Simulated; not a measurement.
## Run report: NaMoO₂, single-point calculation

System: NaMoO₂ (8 atoms in the cell).
Method: DFT PBE+U, scalar-relativistic, plane waves, PAW, Ueff = 4.38 eV on Mo d, spin-polarised.

The structure derives from a Materials Project entry. It belongs to a series of runs on one base structure; here: volume dafm1: 0.8 V/V0. Figures and captions count atoms from 1; the log counts them from 0 in places.

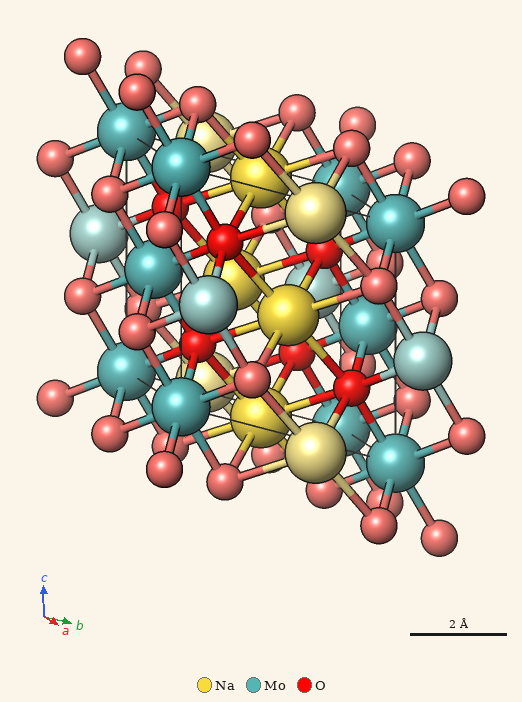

The structure (ball-and-stick view of the reduced cell, seen slightly off an axis; neighbours outside the cell are drawn fainter). Near neighbours in the crystal (not all of them lie inside the picture): Na has 6 O at 2.25 Å; Mo has 6 O at 2.00 Å; O has 3 Mo at 2.00 Å and 3 Na at 2.25 Å.

### Key numbers

- outcome: converged
- space group (tolerance 0.01 Å): R-3m (166)
- electrons treated: 70
- free energy: −15147.5061 eV
- Fermi energy: 16.332 eV
- gap on the k-point mesh: 2.34 eV
- net moment of the cell: 0.00 μB
- integrated absolute moment: 5.41 μB
- pressure: 64.81 GPa
- largest force (length of the vector): 3.599 eV/Å
- hardware: 1 thread of Arm Neoverse V2, 24 GiB of memory available, shared host
- wall time: 1.7 min
- peak memory: 1.7 GiB

### Notes

The electronic state found may not be the lowest one. The cell is under a pressure of 65 GPa at this level, so it is not at its equilibrium volume.

### Input file
```yaml
crystal:
  lattice:
    - [1.5008813268, 0.866534238, 4.8451845248]
    - [-1.5008813268, -0.866534238, 9.6903690496]
    - [0.0, -3.4661369521, 9.6903690496]
  atoms:
    - { symbol: Na, position: [0.5, 0.5, 0.0] }
    - { symbol: Mo, position: [0.0, 0.0, 0.0], spin: 1.0 }
    - { symbol: O, position: [0.26510395, 0.26510395, 0.0] }
    - { symbol: O, position: [0.73489605, 0.73489605, 0.0] }
    - { symbol: Na, position: [0.5, 0.5, 0.5] }
    - { symbol: Mo, position: [0.0, 0.0, 0.5], spin: -1.0 }
    - { symbol: O, position: [0.26510395, 0.26510395, 0.5] }
    - { symbol: O, position: [0.73489605, 0.73489605, 0.5] }
basis:
  ecutwfc: 420
kpoints:
  mp_grid: { grid: [12, 12, 6] }
hamiltonian:
  xc: pbe
  hubbard: { sites: [{ species: Mo, l: d, u_eff: 4.38 }] }
scf:
  occupations: { method: gaussian, width: 0.02 }
output:
  forces: true
  stress: true
  eigenvalues: true
  populations: true
magnetization:
  spin_polarized: true
```

Launched with:
```bash
dft run input.yaml --threads 1 --pin off --max-ram 2560MiB --backend cpu --events-out ev --progress --plain --runs-dir out
```

### Log
```
basis.fft_grid_basis auto: the FFT boxes are laid along the combinations [[1, 0, 0], [0, 1, -1], [-2, 1, 0]] of the cell's own vectors, 5.146, 3.002 and 5.199 Å long. The dense box has 36×24×36 points. Along the cell's own vectors, as sized, it would have 36×72×72, 6.00 times as many. basis.fft_grid_basis: typed keeps the cell's own vectors: state it where this run's energies or levels are differenced outside the engine with another run's, or held beside a run that keeps those vectors.
Na: projections on atomic orbitals take those of the free atom [He] 2s2 2p6 3s1, of charge +0.00 (hamiltonian.pseudopotentials.projection_atoms); the dataset's partial waves leave at most 1.8e-8 of an orbital's norm unspanned inside its sphere
Mo: projections on atomic orbitals take those of the free atom [Ar 3d10] 4s2 4p6 4d5 5s1, of charge +0.00 (hamiltonian.pseudopotentials.projection_atoms); the dataset's partial waves leave at most 6.0e-6 of an orbital's norm unspanned inside its sphere
O: projections on atomic orbitals take those of the free atom [He] 2s2 2p4, of charge +0.00 (hamiltonian.pseudopotentials.projection_atoms); the dataset's partial waves leave at most 1.9e-8 of an orbital's norm unspanned inside its sphere
Engine: dft, aarch64-unknown-linux-gnu
Pseudopotentials: kind: paw
Pseudopotential: Na, paw, valence charge 9, recommended cutoff 420 eV (normal), Na.paw
Pseudopotential: Mo, paw, valence charge 14, recommended cutoff 420 eV (normal), Mo.paw
Pseudopotential: O, paw, valence charge 6, recommended cutoff 420 eV (normal), O.paw
Functional definition: PBE
  parameter kappa = 0.804
  parameter beta = 0.06672455060314922
  exchange = pbe_x(kappa = kappa, mu = beta*pi^2/3)
  correlation = pbe_c(beta = beta)
Crystal: 8 atoms, lattice volume = 75.618 Å³
Basis set: ecut = 420 eV, 1453 PW (Γ), FFT grids on a1, a2−a3, −2a1+a2, exchange–correlation on 72×48×72 points (8 copies of the dense FFT grid, shifted against one another)
Bands: 44, of which v1, the nominal top of the filled ones, is band 35 counted from 1 (34 counted from 0)
Symmetry: 4 space group operations
Space group: P2/m (ITA 10), of the structure as read, at distance tolerance 4.2e-5 Å
Magnetic group: BNS 10.49 (UNI 56), of the structure as read, at distance tolerance 4.2e-5 Å
k-points: 260 of 864
Non-local potential: Na, projectors of the file, l = 0: 3, l = 1: 2, l = 2: 1
Non-local potential: Mo, projectors of the file, l = 0: 3, l = 1: 2, l = 2: 2, l = 3: 1
Non-local potential: O, projectors of the file, l = 0: 2, l = 1: 2, l = 2: 1
PAW form: soft (Blöchl's): semilocal exchange-correlation on the pseudo side does not see the compensation charge
PAW one-centre angular grid: Na, 110 points (default); XC on 64 Gauss nodes
PAW one-centre angular grid: Mo, 590 points (default); XC on 64 Gauss nodes
PAW one-centre angular grid: O, 110 points (default); XC on 64 Gauss nodes
Initial density: superposition of atomic densities (chi_scale 0.1, normalization cell, long waves kept (reshape's long-wave potential 0.11 eV rms))
Starting moments: Σ|m| = 2 μB on 2 of 8 sites
Starting magnetic order: antiferromagnet; a translation exchanges its spin sublattices: spin-degenerate at every k-point
Initial wavefunctions: pseudopotential atomic-orbital guess
Functional: x = pbe(κ = 0.804, μ = 0.2195149727645171), c = pbe(β = 0.06672455060314922)
SCF iter   1: F=—  HF=-15149.073430 eV  |F-HF|=—  |Δ(HF+E_count)|=         —  Δρ=6.72e-2 (↑6.72e-2 ↓6.72e-2)  dr2=1.94e1  dr2_m=2.47e-1  M=0.000 μB ∫|m|=2.612 μB  β_m=1.00  ethr=3.10e-3  ⟨swp⟩=6.0  Hψ=39985  notcnv=0  defer=1
preconditioner: auto → Kerker (q_TF=auto, 2.693 Å⁻¹)  [metal: Δε(μ)=0.006 eV  Ē_g=13.264 eV  σ=0.020 eV  W_gap=0.17  n_scr=30 (ndim 8)  ℏωp=26.3 eV  f_vac=0.000  D(μ)=4.30/eV (n_scr^D=36)]
spin=Collinear: Kerker preconditioning applied to the charge; magnetization (m = ρ↑ − ρ↓) channel mixes plain (no charge-response kernel on spin).
SCF iter   2: F=—  HF=-15147.492864 eV  |F-HF|=—  |Δ(HF+E_count)|=    1.58e0  Δρ=4.36e-2 (↑4.36e-2 ↓4.36e-2)  dr2=8.94e0  dr2_m=1.42e-1  M=0.000 μB ∫|m|=3.541 μB  β_m=1.00  ethr=3.10e-3  ⟨swp⟩=2.0  Hψ=20808  notcnv=0  defer=1107
SCF iter   3: F=—  HF=-15146.249348 eV  |F-HF|=—  |Δ(HF+E_count)|=    1.24e0  Δρ=2.68e-2 (↑2.68e-2 ↓2.68e-2)  dr2=1.61e0  dr2_m=2.48e-1  M=0.000 μB ∫|m|=4.620 μB  β_m=1.00  ethr=3.10e-3  ⟨swp⟩=2.6  Hψ=23416  notcnv=0  defer=906
SCF iter   4: F=—  HF=-15146.540767 eV  |F-HF|=—  |Δ(HF+E_count)|=   2.91e-1  Δρ=1.22e-2 (↑1.22e-2 ↓1.22e-2)  dr2=2.71e-1  dr2_m=3.35e-2  M=0.000 μB ∫|m|=5.053 μB  β_m=1.00  ethr=2.30e-3  ⟨swp⟩=2.3  Hψ=18485  notcnv=0  defer=750
SCF iter   5: F=—  HF=-15146.964897 eV  |F-HF|=—  |Δ(HF+E_count)|=   4.24e-1  Δρ=7.90e-3 (↑7.90e-3 ↓7.90e-3)  dr2=1.41e-1  dr2_m=4.21e-3  M=0.000 μB ∫|m|=5.195 μB  β_m=0.30  ethr=3.87e-4  ⟨swp⟩=2.2  Hψ=14689  notcnv=0  defer=750
Mixer restart at iter 5: flushing history
spin-set hold released at iteration 5 (site moments contracting): the magnetisation degrees of freedom join the quasi-Newton model from the next iteration; the mixer history was flushed
SCF iter   6: F=—  HF=-15147.218464 eV  |F-HF|=—  |Δ(HF+E_count)|=   2.54e-1  Δρ=6.39e-3 (↑6.39e-3 ↓6.39e-3)  dr2=1.04e-1  dr2_m=4.64e-3  M=0.000 μB ∫|m|=5.247 μB  β_m=0.65  ethr=2.01e-4  ⟨swp⟩=2.0  Hψ=13830  notcnv=0  defer=743
SCF iter   7: F=—  HF=-15147.510291 eV  |F-HF|=—  |Δ(HF+E_count)|=   2.92e-1  Δρ=1.87e-3 (↑1.87e-3 ↓1.87e-3)  dr2=2.26e-2  dr2_m=3.87e-4  M=0.000 μB ∫|m|=5.380 μB  β_m=0.82  ethr=1.48e-4  ⟨swp⟩=2.8  Hψ=17780  notcnv=0  defer=737
SCF iter   8: F=—  HF=-15147.508137 eV  |F-HF|=—  |Δ(HF+E_count)|=   2.15e-3  Δρ=1.03e-3 (↑1.03e-3 ↓1.03e-3)  dr2=7.76e-3  dr2_m=2.97e-5  M=0.000 μB ∫|m|=5.387 μB  β_m=0.91  ethr=3.23e-5  ⟨swp⟩=2.1  Hψ=15235  notcnv=0  defer=728
SCF iter   9: F=—  HF=-15147.506349 eV  |F-HF|=—  |Δ(HF+E_count)|=   1.79e-3  Δρ=5.29e-4 (↑5.29e-4 ↓5.29e-4)  dr2=1.02e-3  dr2_m=4.18e-6  M=0.000 μB ∫|m|=5.393 μB  β_m=0.85  ethr=1.11e-5  ⟨swp⟩=2.2  Hψ=16260  notcnv=0  defer=728
SCF iter  10: F=—  HF=-15147.506081 eV  |F-HF|=—  |Δ(HF+E_count)|=   2.68e-4  Δρ=1.48e-4 (↑1.48e-4 ↓1.48e-4)  dr2=6.96e-5  dr2_m=2.32e-6  M=0.000 μB ∫|m|=5.394 μB  β_m=0.92  ethr=1.46e-6  ⟨swp⟩=2.0  Hψ=15293  notcnv=0  defer=728
SCF iter  11: F=—  HF=-15147.506083 eV  |F-HF|=—  |Δ(HF+E_count)|=   2.02e-6  Δρ=5.30e-5 (↑5.30e-5 ↓5.30e-5)  dr2=9.03e-6  dr2_m=1.70e-7  M=0.000 μB ∫|m|=5.394 μB  β_m=0.95  ethr=9.94e-8  ⟨swp⟩=2.0  Hψ=19169  notcnv=0  defer=728
SCF iter  12: F=—  HF=-15147.506086 eV  |F-HF|=—  |Δ(HF+E_count)|=   2.45e-6  Δρ=1.62e-5 (↑1.62e-5 ↓1.62e-5)  dr2=6.98e-7  dr2_m=2.04e-8  M=0.000 μB ∫|m|=5.393 μB  β_m=0.98  ethr=1.29e-8  ⟨swp⟩=2.0  Hψ=19288  notcnv=0  defer=728
iter 13 met the thresholds in force, and the SCF goes on: an eigenvalue changes by 0.0602 meV, over its tolerance of 0.0596 meV (output.eigenvalues, Limitations)
SCF iter  13: F=-15147.506086 eV  HF=-15147.506086 eV  |F-HF|=1.78e-8  |Δ(HF+E_count)|=   4.95e-7  Δρ=4.28e-6 (↑4.28e-6 ↓4.28e-6)  dr2=3.78e-8  dr2_m=8.62e-10  M=0.000 μB ∫|m|=5.393 μB  β_m=0.99  ethr=1.43e-10  ⟨swp⟩=9.2  Hψ=50690  notcnv=0
SCF iter  14: F=-15147.506086 eV  HF=-15147.506086 eV  |F-HF|=6.89e-10  |Δ(HF+E_count)|=   2.79e-8  Δρ=7.05e-7 (↑7.05e-7 ↓7.05e-7)  dr2=1.15e-9  dr2_m=3.31e-11  M=0.000 μB ∫|m|=5.393 μB  ethr=5.40e-11  ⟨swp⟩=2.1  Hψ=33411  notcnv=0
SCF 1 converged in 14 iterations: F = -15147.506086 eV  dr2 = 1.15e-9
  greatest PAW one-centre occupation: 1.000 electrons in one spin orbital (limit 2), on the Na atom at site 4 (counted from 0), in its partial waves of l = 0
```

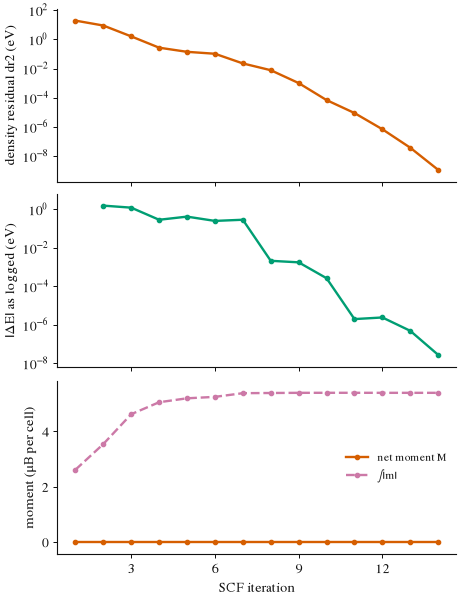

Convergence of the self-consistent field: density residual dr2, size of the energy change and magnetic moment against the SCF iteration. The residual falls at every step. The net moment stays at 0.0 μB per cell.

```
SCF converged after 14 iterations
an eigenvalue changed by more than its tolerance at an iteration that met the thresholds in force, so the SCF went on 1 time: the last check found none over its tolerance
Magnetization: 0.0000 μB (35.0000 up, 35.0000 down)
Absolute magnetization: 5.4052 μB (∫|ρ↑−ρ↓|, with the PAW one-centre terms)
Spin contamination: 2.8131 ħ² per cell (⟨S²⟩ above its minimum at these occupations)
Per-site moments (μB) at R_I (Å): [(-0.001168130106786959, 0.9270546886931157), (1.474154752505539, 0.8236684157304394), (-0.042809309410953886, 0.8236684157304394), (-0.04280930941095372, 0.8236684157304394), (0.001168130106786959, 0.9270546886931157), (-1.474154752505539, 0.8236684157304394), (0.04280930941095391, 0.8236684157304394), (0.04280930941095371, 0.8236684157304394)]
Free energy (F): -15147.506086 eV
Harris-Foulkes:  -15147.506086 eV  (|F-HF|=6.89e-10)
Internal energy: -15147.506086 eV  (E = F + TS)
E sigma→0 (E₀):  -15147.506086 eV
Fermi energy:    16.331853 eV
--- Per-component energies (eV) ---
  E_band       = -390.004012
  E_kinetic    = 1871.935775
  E_local      = -4957.488156  (includes V_loc(G=0)·N_el)
  E_nonlocal   = 719.718896
  E_hartree    = 1726.961203
  E_xc         = -752.255305
  E_vxc        = -951.258658  (∫ρ·V_xc dr)
  E_hubbard    = 5.679698  (on-site DFT+U / exact-exchange correction)
  E_vhub       = -8.796523  (the Hubbard potential's part of the band-sum identity)
  E_paw        = -7568.499041  (= ΣΔE_a)
  E_vpaw       = -518.049034  (= ΣTr[D̂ρ^β])
  E_aug_tail   = 0.010217  (compensation charges beyond the density's cutoff)
  E_ewald      = -6193.569375
  E_smearing   = -0.000000  (= −TS)
  E_closure    = 0.000000  (closes the sum)
  Σ components = -15147.506086   (vs F -15147.506086, Δ=0.00e0)
--- Forces (eV/Å), atoms counted from 1 ---
  atom   1  Na    -0.00000000     0.00000000     0.00000000
  atom   2  Mo     0.00000000     0.00000000     0.00000000
  atom   3  O     -0.16713409    -0.09649491    -3.59400492
  atom   4  O      0.16713409     0.09649491     3.59400492
  atom   5  Na    -0.00000000     0.00000000    -0.00000000
  atom   6  Mo     0.00000000    -0.00000000     0.00000000
  atom   7  O     -0.16713409    -0.09649491    -3.59400492
  atom   8  O      0.16713409     0.09649491     3.59400492
  max |Σ_I F_I| component: 1.39e-17 eV/Å
--- Stress (GPa, compression-positive) ---
       66.273986      -3.655162       1.272758
       -3.655162      70.494603       0.734827
        1.272758       0.734827      57.674893
  P = ⅓ Tr σ = 64.8145 GPa (648.145 kbar)
--- Band table (eV; the first three rows and the last of 520) ---
  k-point 0 ↑: bands = ["-46.3901", "-44.8033", "-36.4568", "-36.4297", "-21.0416", "-20.7317", "-20.5320", "-19.1220", "-18.9002", "-18.8074", "-8.6012", "-8.5579", "-8.4228", "-8.3321", "-8.2761", "-8.2750", "-5.3979", "-4.5800", "-3.3136", "-3.2204", "6.3355", "6.6828", "8.0809", "8.2148", "8.8589", "9.5250", "9.9169", "10.9591", "11.2416", "11.5507", "11.7248", "11.7321", "13.0896", "13.3505", "14.4023", "17.8869", "18.7175", "19.1308", "19.5310", "21.0246", "21.3162", "21.8632", "21.9947", "22.1437"]
  k-point 1 ↑: bands = ["-46.3772", "-44.7921", "-36.4516", "-36.4286", "-20.9905", "-20.7056", "-20.6953", "-19.1263", "-18.9838", "-18.8733", "-8.5696", "-8.5377", "-8.4194", "-8.3892", "-8.3490", "-8.2872", "-5.0420", "-4.3330", "-3.5140", "-3.4279", "6.8831", "7.1005", "7.9439", "8.4417", "8.5985", "9.7759", "9.8080", "10.1766", "10.7123", "11.0532", "11.2564", "11.7489", "13.7794", "13.9799", "14.2018", "18.4389", "18.8214", "19.0165", "19.7814", "20.6887", "21.0322", "21.4972", "21.9751", "22.8896"]
  k-point 2 ↑: bands = ["-46.3566", "-44.7638", "-36.4405", "-36.4269", "-21.0027", "-20.8886", "-20.6498", "-19.3264", "-19.1425", "-18.8157", "-8.4982", "-8.4944", "-8.4891", "-8.4819", "-8.4171", "-8.3266", "-4.2956", "-3.9171", "-3.8735", "-3.8348", "7.5174", "7.7191", "8.1357", "8.6144", "8.7779", "9.0054", "9.5744", "10.0721", "10.1184", "10.3753", "10.9357", "11.6455", "13.6880", "14.4867", "14.7370", "18.6368", "18.7661", "19.3738", "20.2366", "20.6692", "21.3004", "21.6364", "22.3499", "23.4571"]
  k-point 259 ↓: bands = ["-46.3977", "-44.7956", "-36.4456", "-36.4382", "-20.9354", "-20.7213", "-20.5268", "-19.2661", "-18.9076", "-18.8139", "-8.5295", "-8.5226", "-8.4500", "-8.4462", "-8.3054", "-8.3050", "-4.5400", "-4.4253", "-3.7909", "-3.7236", "6.6684", "7.9882", "8.2189", "8.6243", "8.9293", "9.0291", "9.0532", "10.1962", "10.2209", "11.1089", "11.4825", "11.5433", "13.2520", "14.1859", "15.1621", "17.5016", "19.0956", "19.2071", "19.3258", "19.6310", "21.1013", "21.9599", "22.8198", "23.2926"]
Occupation matrices written to [file]
--- Löwdin populations: 8 sites ---
  site symbol       q [e]    m [muB]
     0     Na      8.2593    -0.0041
     1     Mo     12.9548     2.5749
     2      O      6.8262    -0.0426
     3      O      6.8262    -0.0426
     4     Na      8.2593     0.0041
     5     Mo     12.9548    -2.5749
     6      O      6.8262     0.0426
     7      O      6.8262     0.0426
  spilling = 0.003813 (of n_electrons = 70.000000)
```

### File populations.tsv
```
# site	symbol	l	j	q_up	q_dn
# orbitals = lowdin
# n_electrons = 70.000000
# spilling = 0.003813
# projection_atom_Na: [He] 2s2 2p6 3s1
# projection_atom_Mo: [Ar 3d10] 4s2 4p6 4d5 5s1
# projection_atom_O: [He] 2s2 2p4
0	Na	0_2S	-	0.984884	0.985366
0	Na	0_3S	-	0.146621	0.150004
0	Na	1_2P	-	2.996100	2.996374
1	Mo	0_4S	-	0.971766	0.971569
1	Mo	0_5S	-	0.216064	0.197941
1	Mo	1_4P	-	2.992554	2.992391
1	Mo	2_4D	-	3.584483	1.028041
2	O	0_2S	-	0.853146	0.853505
2	O	1_2P	-	2.538630	2.580916
3	O	0_2S	-	0.853146	0.853505
3	O	1_2P	-	2.538630	2.580916
4	Na	0_2S	-	0.985366	0.984884
4	Na	0_3S	-	0.150004	0.146621
4	Na	1_2P	-	2.996374	2.996100
5	Mo	0_4S	-	0.971569	0.971766
5	Mo	0_5S	-	0.197941	0.216064
5	Mo	1_4P	-	2.992391	2.992554
5	Mo	2_4D	-	1.028041	3.584483
6	O	0_2S	-	0.853505	0.853146
6	O	1_2P	-	2.580916	2.538630
7	O	0_2S	-	0.853505	0.853146
7	O	1_2P	-	2.580916	2.538630
```

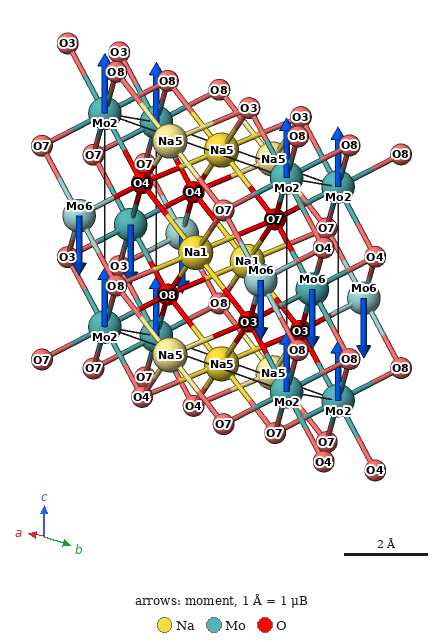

Magnetic moments of the sites as blue arrows (ball-and-stick view of the reduced cell, seen at an oblique angle; neighbours outside the cell are drawn fainter; atoms are numbered from 1 in the order of the input); small moments hardly show. The run is collinear, so the axis drawn is arbitrary. Site moments: Mo2 (1.47 μB); Mo6 (−1.47 μB). They are counted near the atoms and needn't add up to the moment of the cell.

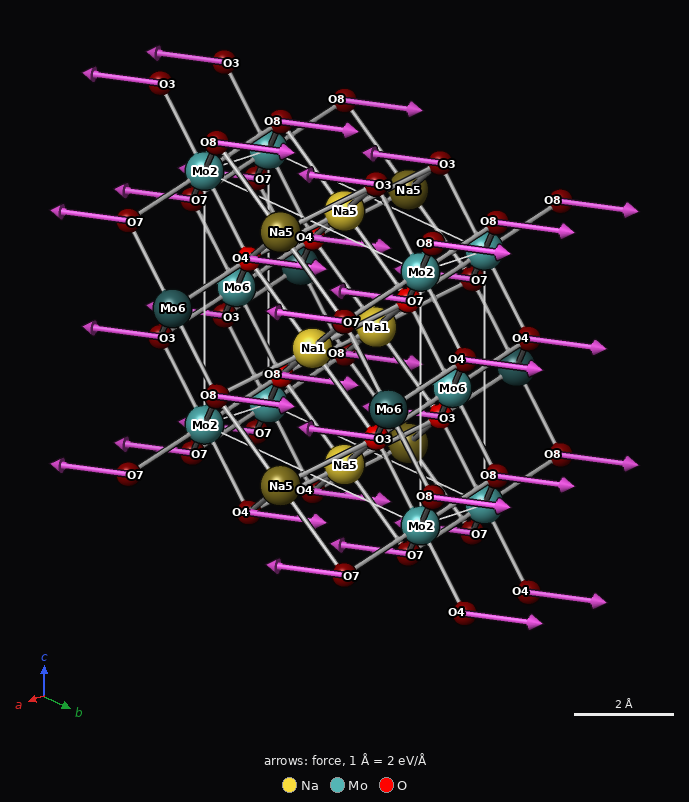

Forces on the atoms as pink arrows (ball-and-stick view of the reduced cell, seen slightly off an axis; neighbours outside the cell are drawn fainter; atoms are numbered from 1 in the order of the input). The largest act on all 4 O atoms (3.60 eV/Å). The geometry is not a stationary point of this energy.
